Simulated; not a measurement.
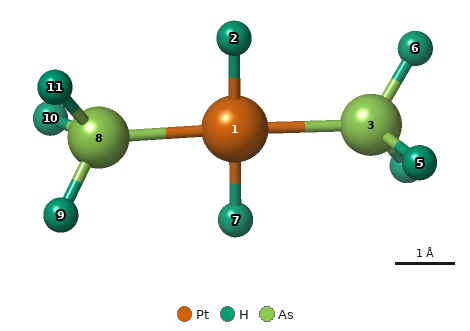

**Figure 1.** The structure as given in the input (ball-and-stick view, seen at a tilt; atoms are numbered from 1 in the order of the input). Sticks mark near contacts. Bond lengths as drawn: As–H 1.51 Å, As–Pt 2.35 Å and H–Pt 1.65 to 1.66 Å.

# Single-point calculation, with input and output: PtAs2H8 (charge +1)

System: PtAs2H8 (trans-PtH2(AsH3)2), charge +1, multiplicity 2.
Method: UKS PBE0-D4/def2-SVP.

The geometry comes from this level: r2SCAN-D4/def2-SVP.

## The input
```yaml
crystal:
  periodic: [false, false, false]
  atoms:
    - {symbol: Pt, position_ang: [0.050958, -0.000003, -0.005845]}
    - {symbol: H, position_ang: [1.703305, -0.011635, 0.020894]}
    - {symbol: As, position_ang: [0.007918, 2.345518, 0.020543]}
    - {symbol: H, position_ang: [-1.074972, 3.063327, 0.790674]}
    - {symbol: H, position_ang: [-0.196893, 3.020274, -1.315345]}
    - {symbol: H, position_ang: [1.186045, 3.165208, 0.494999]}
    - {symbol: H, position_ang: [-1.606886, 0.012429, -0.034182]}
    - {symbol: As, position_ang: [0.004530, -2.345680, -0.021771]}
    - {symbol: H, position_ang: [-1.104653, -3.079395, -0.738146]}
    - {symbol: H, position_ang: [-0.136892, -3.009795, 1.327606]}
    - {symbol: H, position_ang: [1.167540, -3.160248, -0.539437]}
basis:
  gaussian: {orbitals: def2-SVP}
total_charge: 1
magnetization: {spin_polarized: true, initial_magnetization: 1}
hamiltonian: {xc: pbe0, dispersion: d4}
output: {orbitals: {seedname: orbitals}}
```

Machine: 4 threads of Arm Neoverse V1, 23 GiB of memory available, shared host.

Run as:
```bash
dft run in.yaml --threads 4 --pin off --events-out ev --progress --plain --max-ram 3916MiB
```

## Log
```
Functional definition: PBE0
  name "PBE0"
  cite "Adamo & Barone, J. Chem. Phys. 110, 6158 (1999) doi:10.1063/1.478522"
  cite "Perdew, Burke & Ernzerhof, Phys. Rev. Lett. 77, 3865 (1996) doi:10.1103/PhysRevLett.77.3865"
  parent pbe
  parameter a = 0.25
  parameter kappa = 0.804
  parameter beta = 0.06672455060314922
  exchange = (1 - a)*pbe_x(kappa = kappa, mu = beta*pi^2/3) + a*exact_x
  correlation = pbe_c(beta = beta)
1370 factors; integrals over basis functions are off by at most 1.3e-3 eV
mean field evaluation 1: about -125014.9447 eV, gradient 3.7e1 eV
mean field evaluation 2: about -124949.0212 eV, gradient 1.3e2 eV
mean field evaluation 4: about -125022.1918 eV, gradient 1.2e0 eV
mean field evaluation 8: about -125022.3483 eV, gradient 3.4e-1 eV
mean field evaluation 16: about -125022.3489 eV, gradient 2.8e-3 eV
mean field evaluation 32: about -125022.3489 eV, gradient 2.2e-5 eV
mean field -125022.34890972 eV, -4594.4865792406 hartree, gradient 1.3e-5 eV, S^2 0.772946; 6 other end points of the search recorded, 0 dependent functions left out
reference -125022.34894334 eV, -4594.4865804759 hartree; 46, 45 occupied and 90, 91 virtual orbitals, 1370 factors
Total energy: -125022.56579053 eV, -4594.4945494634 hartree
```

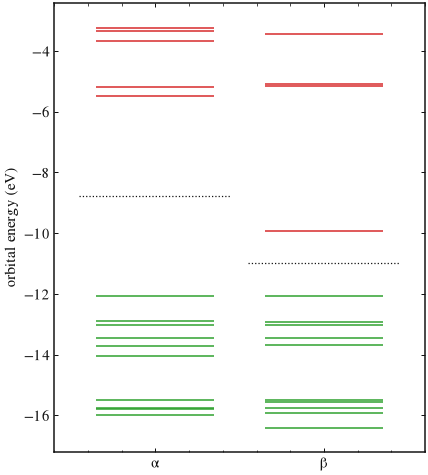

**Figure 2.** Orbital energies near the frontier for α and β spins; the dotted line parts filled from empty levels, and levels within 0.02 eV of each other stand side by side. α: highest filled −12.07 eV, lowest empty −5.47 eV, 6.60 eV apart; β: highest filled −12.07 eV, lowest empty −9.92 eV, 2.15 eV apart.

## Summary

- outcome: converged
- total energy: −125022.5658 eV
- mean-field energy: −125022.3489 eV
- dispersion energy: −0.2168 eV
- ⟨S²⟩: 0.773
- SCF solution under orbital rotations: stable
- HOMO (either spin): −12.07 eV
- LUMO (either spin): −9.92 eV
- wall time: 11 s (CPU time 42 s)
- peak memory: 0.55 GiB
